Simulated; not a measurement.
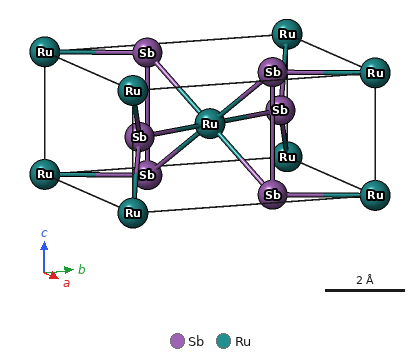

**Figure 1.** The input geometry (ball-and-stick view of the cell of the calculation, seen slightly off an axis). Near neighbours in the crystal (not all of them lie inside the picture): Sb has 3 Ru at 2.62 to 2.65 Å and 3 Sb at 2.89 to 3.18 Å; Ru has 6 Sb at 2.62 to 2.65 Å.

**Sb2Ru: single-point calculation**

- system: Sb2Ru (6 atoms in the cell)
- method: DFT PBEsol, spin-orbit coupling, plane waves, PAW

The structure derives from an entry of the Crystallography Open Database.

The input:
```yaml
crystal:
  lattice:
    - [5.9552776326, 0.0, 0.0]
    - [0.0, 6.6733218026, 0.0]
    - [0.0, 0.0, 3.1773951821]
  atoms:
    - { symbol: Sb, position: [0.18209727, 0.3571204224, 0.0] }
    - { symbol: Sb, position: [0.81790273, 0.6428795776, 0.0] }
    - { symbol: Sb, position: [0.68209727, 0.1428795776, 0.5] }
    - { symbol: Sb, position: [0.31790273, 0.8571204224, 0.5] }
    - { symbol: Ru, position: [0.0, 0.0, 0.0] }
    - { symbol: Ru, position: [0.5, 0.5, 0.5] }
basis:
  ecutwfc: 420
  ecutrho_ratio: 4
kpoints:
  mp_grid: { grid: [4, 4, 8] }
hamiltonian:
  xc: pbesol
scf:
  occupations: { method: gaussian, width: 0.05 }
output:
  forces: true
  stress: true
  eigenvalues: true
  populations: true
  eigenstates:
    kpoints:
      - [-0.5, -0.5, -0.5]
      - [-0.488626258, -0.5, -0.5]
      - [-0.511373742, -0.5, -0.5]
      - [-0.5, -0.487254894, -0.5]
      - [-0.5, -0.512745106, -0.5]
      - [-0.5, -0.5, -0.493931622]
      - [-0.5, -0.5, -0.506068378]
      - [-0.49195755, -0.490987849, -0.5]
      - [-0.50804245, -0.509012151, -0.5]
      - [-0.49195755, -0.5, -0.495709009]
      - [-0.50804245, -0.5, -0.504290991]
      - [-0.5, -0.490987849, -0.495709009]
      - [-0.5, -0.509012151, -0.504290991]
      - [-0.493433367, -0.49264161, -0.49649642]
      - [-0.506566633, -0.50735839, -0.50350358]
      - [3.38e-06, -6.796e-06, 0.279113756]
      - [0.011377123, -6.796e-06, 0.279113756]
      - [-0.011370362, -6.796e-06, 0.279113756]
      - [3.38e-06, 0.012738309, 0.279113756]
      - [3.38e-06, -0.012751902, 0.279113756]
      - [3.38e-06, -6.796e-06, 0.285182134]
      - [3.38e-06, -6.796e-06, 0.273045378]
      - [0.008045831, 0.009005354, 0.279113756]
      - [-0.00803907, -0.009018947, 0.279113756]
      - [0.008045831, -6.796e-06, 0.283404747]
      - [-0.00803907, -6.796e-06, 0.274822765]
      - [3.38e-06, 0.009005354, 0.283404747]
      - [3.38e-06, -0.009018947, 0.274822765]
      - [0.006570014, 0.007351594, 0.282617335]
      - [-0.006563253, -0.007365187, 0.275610176]
    de_dk: true
    e_range: [-0.6229789287687, 0.6065619104964]
magnetization:
  noncollinear: true
  spin_orbit: true
```

Machine: 8 threads of Arm Neoverse V1, 24 GiB of memory available, shared host.

Launch command:
```bash
dft run input.yaml --threads 8 --pin off --max-ram 15360MiB --backend cpu --events-out ev --progress --plain --runs-dir out
```

Log:
```
Engine: dft, aarch64-unknown-linux-gnu
Pseudopotentials: kind: paw_fr
Pseudopotential: Sb, paw_fr, valence charge 15, recommended cutoff 420 eV (normal), Sb.paw#standard-fr
Pseudopotential: Ru, paw_fr, valence charge 16, recommended cutoff 420 eV (normal), Ru.paw#standard-fr
Functional definition: PBEsol
  exchange = pbesol_x
  correlation = pbesol_c
non-collinear run that drives no moment, with spin-orbit: no starting moment large enough to seed its density (crystal.atoms[].spin), no starting occupations that ask for one, no magnetisation constraint and no magnetic field, so the semilocal B_xc is pinned to zero
Crystal: 6 atoms, lattice volume = 126.274 Å³
Basis set: ecut = 420 eV, 2471 PW (Γ), exchange–correlation on 80×90×48 points (8 copies of the dense FFT grid, shifted against one another)
Bands: 112, of which v1, the nominal top of the filled ones, is band 92 counted from 1 (91 counted from 0)
Symmetry: 8 space group operations + 8 with time reversal
Magnetic group: BNS 58.394 (UNI 492), of the structure as read, at distance tolerance 5.0e-5 Å
k-points: 45 of 128
Projection manifold: j_resolved (fully-relativistic pseudo-atomic orbitals)
Non-local potential: Sb, projectors of the file, l = 0: 2, l = 1: 4, l = 2: 4, l = 3: 4
Non-local potential: Ru, projectors of the file, l = 0: 3, l = 1: 4, l = 2: 4, l = 3: 2
PAW form: soft (Blöchl's): semilocal exchange-correlation on the pseudo side does not see the compensation charge
PAW frozen core: Sb, regenerated for the run's functional, and the local potential with it (the file was generated under x = pbe(κ = 0.804, μ = 0.2195149727645171), c = pbe(β = 0.06672455060314922))
PAW frozen core: Ru, regenerated for the run's functional, and the local potential with it (the file was generated under x = pbe(κ = 0.804, μ = 0.2195149727645171), c = pbe(β = 0.06672455060314922))
PAW one-centre angular grid: Sb, 590 points (default); XC on 64 Gauss nodes
PAW one-centre angular grid: Ru, 590 points (default); XC on 64 Gauss nodes
Initial density: superposition of atomic densities (chi_scale 0.1, normalization cell, long waves kept (reshape's long-wave potential 0.00 eV rms))
Initial wavefunctions: pseudopotential atomic-orbital guess
Functional: x = pbesol(κ = 0.804, μ = 0.12345679012345678), c = pbesol(β = 0.046)
SCF iter   1: F=—  HF=-37280.775524 eV  |F-HF|=—  |Δ(HF+E_count)|=         —  Δρ=7.13e-2  dr2=6.28e0  dr2_m=0.00e0 (ungated)  ethr=3.10e-3  |M|=0.00e0 ∫|m|=0.00e0 μB  |m|>n=0.0e0 m-floor=0.0e0 τ_xc=0.0e0  β_m=0.30  ⟨swp⟩=7.0  Hψ=11744  notcnv=0  defer=154
preconditioner: auto → Resta (q_TF=auto, 2.588 Å⁻¹)  ε∞=7.4  [insulator: Δε(μ)=0.519 eV  Ē_g=7.823 eV  σ=0.050 eV  W_gap=1.00  n_scr=38 (ndim 8)  ℏωp=19.8 eV  f_vac=0.000  D(μ)=0.00/eV (n_scr^D=0)  ε∞_Penn≈7.4]
spin=Noncollinear: Resta preconditioning applied to the charge; magnetization (m_x, m_y, m_z) channels mix plain (no charge-response kernel on spin).
SCF iter   2: F=—  HF=-37279.757684 eV  |F-HF|=—  |Δ(HF+E_count)|=    1.02e0  Δρ=3.49e-2  dr2=1.14e0  dr2_m=0.00e0 (ungated)  ethr=3.10e-3  |M|=0.00e0 ∫|m|=0.00e0 μB  |m|>n=0.0e0 m-floor=0.0e0 τ_xc=0.0e0  β_m=0.38  ⟨swp⟩=2.0  Hψ=3457  notcnv=0  defer=652
SCF iter   3: F=—  HF=-37279.514757 eV  |F-HF|=—  |Δ(HF+E_count)|=   2.43e-1  Δρ=1.91e-2  dr2=4.30e-1  dr2_m=0.00e0 (ungated)  ethr=1.24e-3  |M|=0.00e0 ∫|m|=0.00e0 μB  |m|>n=0.0e0 m-floor=0.0e0 τ_xc=0.0e0  β_m=0.69  ⟨swp⟩=2.0  Hψ=2511  notcnv=0  defer=662
SCF iter   4: F=—  HF=-37279.391589 eV  |F-HF|=—  |Δ(HF+E_count)|=   1.23e-1  Δρ=2.02e-3  dr2=5.17e-3  dr2_m=0.00e0 (ungated)  ethr=4.67e-4  |M|=0.00e0 ∫|m|=0.00e0 μB  |m|>n=0.0e0 m-floor=0.0e0 τ_xc=0.0e0  β_m=0.77  ⟨swp⟩=2.1  Hψ=3116  notcnv=0  defer=662
SCF iter   5: F=—  HF=-37279.391735 eV  |F-HF|=—  |Δ(HF+E_count)|=   1.46e-4  Δρ=6.66e-4  dr2=5.49e-4  dr2_m=0.00e0 (ungated)  ethr=5.62e-6  |M|=0.00e0 ∫|m|=0.00e0 μB  |m|>n=0.0e0 m-floor=0.0e0 τ_xc=0.0e0  β_m=0.89  ⟨swp⟩=2.6  Hψ=4119  notcnv=0  defer=652
SCF iter   6: F=—  HF=-37279.391757 eV  |F-HF|=—  |Δ(HF+E_count)|=   2.14e-5  Δρ=1.23e-4  dr2=2.99e-5  dr2_m=0.00e0 (ungated)  ethr=5.96e-7  |M|=0.00e0 ∫|m|=0.00e0 μB  |m|>n=0.0e0 m-floor=0.0e0 τ_xc=0.0e0  β_m=0.94  ⟨swp⟩=2.1  Hψ=3317  notcnv=0  defer=652
SCF iter   7: F=—  HF=-37279.391753 eV  |F-HF|=—  |Δ(HF+E_count)|=   3.38e-6  Δρ=3.06e-5  dr2=1.27e-6  dr2_m=0.00e0 (ungated)  ethr=3.24e-8  |M|=0.00e0 ∫|m|=0.00e0 μB  |m|>n=0.0e0 m-floor=0.0e0 τ_xc=0.0e0  β_m=0.97  ⟨swp⟩=2.0  Hψ=2991  notcnv=0  defer=652
SCF iter   8: F=—  HF=-37279.391733 eV  |F-HF|=—  |Δ(HF+E_count)|=   2.06e-5  Δρ=7.39e-6  dr2=6.98e-8  dr2_m=0.00e0 (ungated)  ethr=1.38e-9  |M|=0.00e0 ∫|m|=0.00e0 μB  |m|>n=0.0e0 m-floor=0.0e0 τ_xc=0.0e0  β_m=0.99  ⟨swp⟩=2.0  Hψ=4172  notcnv=0  defer=652
SCF iter   9: F=—  HF=-37279.391733 eV  |F-HF|=—  |Δ(HF+E_count)|=   4.00e-9  Δρ=1.72e-6  dr2=3.34e-9  dr2_m=0.00e0 (ungated)  ethr=7.59e-11  |M|=0.00e0 ∫|m|=0.00e0 μB  |m|>n=0.0e0 m-floor=0.0e0 τ_xc=0.0e0  β_m=0.99  ⟨swp⟩=2.1  Hψ=4013  notcnv=0  defer=652
SCF iter  10: F=—  HF=-37279.391733 eV  |F-HF|=—  |Δ(HF+E_count)|=  1.24e-10  Δρ=4.31e-7  dr2=2.55e-10  dr2_m=0.00e0 (ungated)  ethr=3.63e-12  |M|=0.00e0 ∫|m|=0.00e0 μB  |m|>n=0.0e0 m-floor=0.0e0 τ_xc=0.0e0  β_m=1.00  ⟨swp⟩=2.7  Hψ=4148  notcnv=0  defer=652
SCF iter  11: F=—  HF=-37279.391733 eV  |F-HF|=—  |Δ(HF+E_count)|=  2.91e-11  Δρ=1.63e-7  dr2=4.13e-11  dr2_m=0.00e0 (ungated)  ethr=1.00e-12  |M|=0.00e0 ∫|m|=0.00e0 μB  |m|>n=0.0e0 m-floor=0.0e0 τ_xc=0.0e0  β_m=0.94  ⟨swp⟩=2.6  Hψ=3964  notcnv=0  defer=652
SCF iter  12: F=-37279.391733 eV  HF=-37279.391733 eV  |F-HF|=0.00e0  |Δ(HF+E_count)|=  1.46e-11  Δρ=4.50e-8  dr2=3.59e-12  dr2_m=0.00e0 (ungated)  ethr=1.00e-12  |M|=0.00e0 ∫|m|=0.00e0 μB  |m|>n=0.0e0 m-floor=0.0e0 τ_xc=0.0e0  ⟨swp⟩=12.3  Hψ=14004  notcnv=0
SCF 1 converged in 12 iterations: F = -37279.391733 eV  dr2 = 3.59e-12
  greatest PAW one-centre occupation: 0.999 electrons in one spin orbital (limit 2), on the Ru atom at site 5 (counted from 0), in its partial waves of l = 0
```

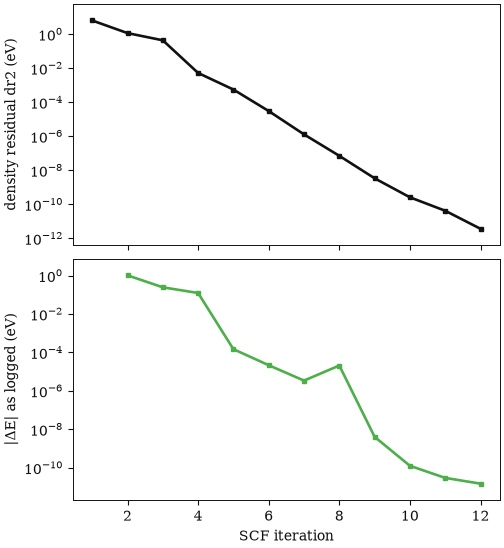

**Figure 2.** Convergence of the self-consistent field: density residual dr2 and size of the energy change against the SCF iteration. The residual falls at every step.

```
NSCF: frozen V_eff on 30 k-points
SCF converged after 12 iterations
Magnetization: |M| = 0.0000 μB,  M = (+0.0000, +0.0000, +0.0000) μB
Absolute magnetization: 0.0000 μB (∫|m|)
  site 0: m = (+0.0000, +0.0000, +0.0000) μB, |m| = 0.0000 μB  (R = 1.08 Å)
  site 1: m = (+0.0000, +0.0000, +0.0000) μB, |m| = 0.0000 μB  (R = 1.08 Å)
  site 2: m = (+0.0000, +0.0000, +0.0000) μB, |m| = 0.0000 μB  (R = 1.08 Å)
  site 3: m = (+0.0000, +0.0000, +0.0000) μB, |m| = 0.0000 μB  (R = 1.08 Å)
  site 4: m = (+0.0000, +0.0000, +0.0000) μB, |m| = 0.0000 μB  (R = 1.08 Å)
  site 5: m = (+0.0000, +0.0000, +0.0000) μB, |m| = 0.0000 μB  (R = 1.08 Å)
Free energy (F): -37279.391733 eV
Harris-Foulkes:  -37279.391733 eV  (|F-HF|=0.00e0)
Internal energy: -37279.391019 eV  (E = F + TS)
E sigma→0 (E₀):  -37279.391376 eV
Entropy (-TS):   -0.000714 eV (-0.119 meV/atom)
Fermi energy:    14.516025 eV
--- Per-component energies (eV) ---
  E_band       = -754.963004
  E_kinetic    = 1869.258441
  E_local      = -9031.801974  (includes V_loc(G=0)·N_el)
  E_nonlocal   = 2157.578877
  E_hartree    = 3778.216384
  E_xc         = -932.864867
  E_vxc        = -869.003105  (∫ρ·V_xc dr)
  E_paw        = -24820.002069  (= ΣΔE_a)
  E_vpaw       = -2437.427775  (= ΣTr[D̂ρ^β])
  E_aug_tail   = -0.000412  (compensation charges beyond the density's cutoff)
  E_ewald      = -10301.626070
  E_core_change = 1.850671  (= ΣΔE_core)
  E_smearing   = -0.000714  (= −TS)
  E_closure    = -0.000000  (closes the sum)
  Σ components = -37279.391733   (vs F -37279.391733, Δ=0.00e0)
--- Forces (eV/Å), atoms counted from 1 ---
  atom   1  Sb     0.00471327     0.01854361     0.00000000
  atom   2  Sb    -0.00471327    -0.01854361     0.00000000
  atom   3  Sb     0.00471327    -0.01854361     0.00000000
  atom   4  Sb    -0.00471327     0.01854361     0.00000000
  atom   5  Ru     0.00000000     0.00000000     0.00000000
  atom   6  Ru     0.00000000     0.00000000     0.00000000
  max |Σ_I F_I| component: 1.04e-17 eV/Å
--- Stress (GPa, compression-positive) ---
       -0.118980       0.000000       0.000000
        0.000000      -0.376442       0.000000
        0.000000       0.000000       0.006641
  P = ⅓ Tr σ = -0.1629 GPa (-1.629 kbar)
--- Band table (eV; the first three rows and the last of 45) ---
  k-point 0: bands = ["-57.5989", "-57.5989", "-57.5987", "-57.5987", "-30.0125", "-30.0125", "-30.0111", "-30.0111", "-26.6855", "-26.6855", "-26.6844", "-26.6844", "-26.5381", "-26.5381", "-26.5359", "-26.5359", "-14.9378", "-14.9378", "-14.9343", "-14.9343", "-14.9173", "-14.9173", "-14.9132", "-14.9132", "-14.8413", "-14.8413", "-14.8281", "-14.8281", "-14.8157", "-14.8157", "-14.8112", "-14.8112", "-13.7250", "-13.7250", "-13.7225", "-13.7225", "-13.6992", "-13.6992", "-13.6931", "-13.6931", "-13.6236", "-13.6236", "-13.6178", "-13.6178", "-13.6137", "-13.6137", "-13.6092", "-13.6092", "-13.5902", "-13.5902", "-13.5705", "-13.5705", "-13.5534", "-13.5534", "-13.5462", "-13.5462", "2.0280", "2.0280", "4.1564", "4.1564", "5.0115", "5.0115", "5.4280", "5.4280", "8.6441", "8.6441", "9.2644", "9.2644", "10.5467", "10.5467", "11.0539", "11.0539", "11.4453", "11.4453", "11.6863", "11.6863", "11.9853", "11.9853", "12.5160", "12.5160", "12.7422", "12.7422", "12.7792", "12.7792", "13.3022", "13.3022", "13.7530", "13.7530", "13.7780", "13.7780", "13.8897", "13.8897", "16.1987", "16.1987", "16.9044", "16.9044", "17.6261", "17.6261", "18.5175", "18.5175", "19.3239", "19.3239", "19.7304", "19.7304", "20.0273", "20.0273", "21.1594", "21.1594", "21.3970", "21.3970", "22.2566", "22.2566"]
  k-point 1: bands = ["-57.5980", "-57.5980", "-57.5978", "-57.5978", "-30.0160", "-30.0160", "-30.0147", "-30.0147", "-26.6921", "-26.6921", "-26.6912", "-26.6912", "-26.5404", "-26.5404", "-26.5382", "-26.5382", "-14.9324", "-14.9324", "-14.9293", "-14.9293", "-14.9132", "-14.9132", "-14.9093", "-14.9093", "-14.8398", "-14.8398", "-14.8280", "-14.8280", "-14.8166", "-14.8166", "-14.8126", "-14.8126", "-13.7179", "-13.7179", "-13.7161", "-13.7161", "-13.6922", "-13.6922", "-13.6857", "-13.6857", "-13.6243", "-13.6243", "-13.6210", "-13.6210", "-13.6171", "-13.6171", "-13.6105", "-13.6105", "-13.5889", "-13.5889", "-13.5709", "-13.5709", "-13.5532", "-13.5532", "-13.5469", "-13.5469", "2.2640", "2.2640", "4.3608", "4.3608", "5.1843", "5.1843", "5.5758", "5.5758", "8.9088", "8.9088", "9.4919", "9.4919", "10.7487", "10.7487", "10.8706", "10.8706", "11.4746", "11.4746", "11.6227", "11.6227", "11.9111", "11.9111", "12.5882", "12.5882", "12.9090", "12.9090", "12.9596", "12.9596", "13.2591", "13.2591", "13.5057", "13.5057", "13.6427", "13.6427", "13.7889", "13.7889", "15.4886", "15.4886", "16.2928", "16.2928", "17.2508", "17.2508", "17.9612", "17.9612", "18.8431", "18.8431", "19.4271", "19.4271", "19.4951", "19.4951", "20.0168", "20.0168", "20.4319", "20.4319", "22.1753", "22.1753"]
  k-point 2: bands = ["-57.5956", "-57.5956", "-57.5954", "-57.5954", "-30.0245", "-30.0245", "-30.0236", "-30.0236", "-26.7097", "-26.7097", "-26.7091", "-26.7091", "-26.5440", "-26.5440", "-26.5421", "-26.5421", "-14.9204", "-14.9204", "-14.9182", "-14.9182", "-14.9045", "-14.9045", "-14.9011", "-14.9011", "-14.8359", "-14.8359", "-14.8277", "-14.8277", "-14.8189", "-14.8189", "-14.8160", "-14.8160", "-13.7024", "-13.7024", "-13.7009", "-13.7009", "-13.6778", "-13.6778", "-13.6712", "-13.6712", "-13.6273", "-13.6273", "-13.6231", "-13.6231", "-13.6212", "-13.6212", "-13.6132", "-13.6132", "-13.5839", "-13.5839", "-13.5707", "-13.5707", "-13.5525", "-13.5525", "-13.5485", "-13.5485", "2.9585", "2.9585", "4.9304", "4.9304", "5.6744", "5.6744", "5.9871", "5.9871", "9.6218", "9.6218", "10.1489", "10.1489", "10.4722", "10.4722", "11.0001", "11.0001", "11.1166", "11.1166", "11.1577", "11.1577", "12.0869", "12.0869", "12.5445", "12.5445", "12.7023", "12.7023", "12.9855", "12.9855", "13.0338", "13.0338", "13.3924", "13.3924", "13.4358", "13.4358", "13.6286", "13.6286", "14.5390", "14.5390", "15.5463", "15.5463", "16.2044", "16.2044", "16.8558", "16.8558", "17.2155", "17.2155", "18.8286", "18.8286", "19.5565", "19.5565", "19.6819", "19.6819", "20.0600", "20.0600", "21.4366", "21.4366"]
  k-point 44: bands = ["-57.5921", "-57.5921", "-57.5921", "-57.5921", "-30.0365", "-30.0365", "-30.0365", "-30.0365", "-26.7371", "-26.7371", "-26.7371", "-26.7371", "-26.5454", "-26.5454", "-26.5454", "-26.5454", "-14.9087", "-14.9087", "-14.9087", "-14.9087", "-14.8897", "-14.8897", "-14.8897", "-14.8897", "-14.8307", "-14.8307", "-14.8307", "-14.8307", "-14.8197", "-14.8197", "-14.8197", "-14.8197", "-13.6885", "-13.6885", "-13.6885", "-13.6885", "-13.6679", "-13.6679", "-13.6679", "-13.6679", "-13.6218", "-13.6218", "-13.6218", "-13.6218", "-13.6072", "-13.6072", "-13.6072", "-13.6072", "-13.5670", "-13.5670", "-13.5670", "-13.5670", "-13.5517", "-13.5517", "-13.5517", "-13.5517", "5.3585", "5.3585", "5.3585", "5.3585", "6.9118", "6.9118", "6.9118", "6.9118", "9.1012", "9.1012", "9.1012", "9.1012", "9.3908", "9.3908", "9.3908", "9.3908", "11.3958", "11.3958", "11.3958", "11.3958", "11.6039", "11.6039", "11.6039", "11.6039", "12.7576", "12.7576", "12.7576", "12.7576", "12.8790", "12.8790", "12.8790", "12.8790", "14.4930", "14.4930", "14.4930", "14.4930", "15.1091", "15.1091", "15.1091", "15.1091", "16.8121", "16.8121", "16.8121", "16.8121", "17.7956", "17.7956", "17.7956", "17.7956", "18.9502", "18.9502", "18.9502", "18.9502", "19.8963", "19.8963", "19.8963", "19.8963"]
--- Löwdin populations: 6 sites ---
  site symbol       q [e]
     0     Sb     14.8210
     1     Sb     14.8210
     2     Sb     14.8210
     3     Sb     14.8210
     4     Ru     16.1668
     5     Ru     16.1668
  spilling = 0.004154 (of n_electrons = 92.000000)
```

File populations.tsv:
```
# site	symbol	l	j	q
# orbitals = lowdin
# n_electrons = 92.000000
# spilling = 0.004154
0	Sb	0_5S	0.5	1.633486
0	Sb	1_5P	0.5	1.134466
0	Sb	1_5P	1.5	2.056792
0	Sb	2_4D	1.5	3.998581
0	Sb	2_4D	2.5	5.997724
1	Sb	0_5S	0.5	1.633486
1	Sb	1_5P	0.5	1.134466
1	Sb	1_5P	1.5	2.056792
1	Sb	2_4D	1.5	3.998581
1	Sb	2_4D	2.5	5.997724
2	Sb	0_5S	0.5	1.633486
2	Sb	1_5P	0.5	1.134466
2	Sb	1_5P	1.5	2.056792
2	Sb	2_4D	1.5	3.998581
2	Sb	2_4D	2.5	5.997724
3	Sb	0_5S	0.5	1.633486
3	Sb	1_5P	0.5	1.134466
3	Sb	1_5P	1.5	2.056792
3	Sb	2_4D	1.5	3.998581
3	Sb	2_4D	2.5	5.997724
4	Ru	0_4S	0.5	1.958849
4	Ru	0_5S	0.5	0.593792
4	Ru	1_4P	0.5	1.997621
4	Ru	1_4P	1.5	3.994319
4	Ru	2_4D	1.5	3.153490
4	Ru	2_4D	2.5	4.468764
5	Ru	0_4S	0.5	1.958849
5	Ru	0_5S	0.5	0.593792
5	Ru	1_4P	0.5	1.997621
5	Ru	1_4P	1.5	3.994319
5	Ru	2_4D	1.5	3.153490
5	Ru	2_4D	2.5	4.468764
```

Key numbers:

| quantity | value |
| --- | --- |
| outcome | converged |
| space group (tolerance 0.01 Å) | Pnnm (58) |
| electrons treated | 92 |
| free energy | −37279.3917 eV |
| Fermi energy | 14.516 eV |
| gap on the k-point mesh | 0.05 eV |
| net moment of the cell | 0.00 μB |
| integrated absolute moment | 0.00 μB |
| pressure | −0.16 GPa |
| largest force (length of the vector) | 0.019 eV/Å |
| wall time | 58 s (CPU time 7.7 min) |
| peak memory | 2.3 GiB |
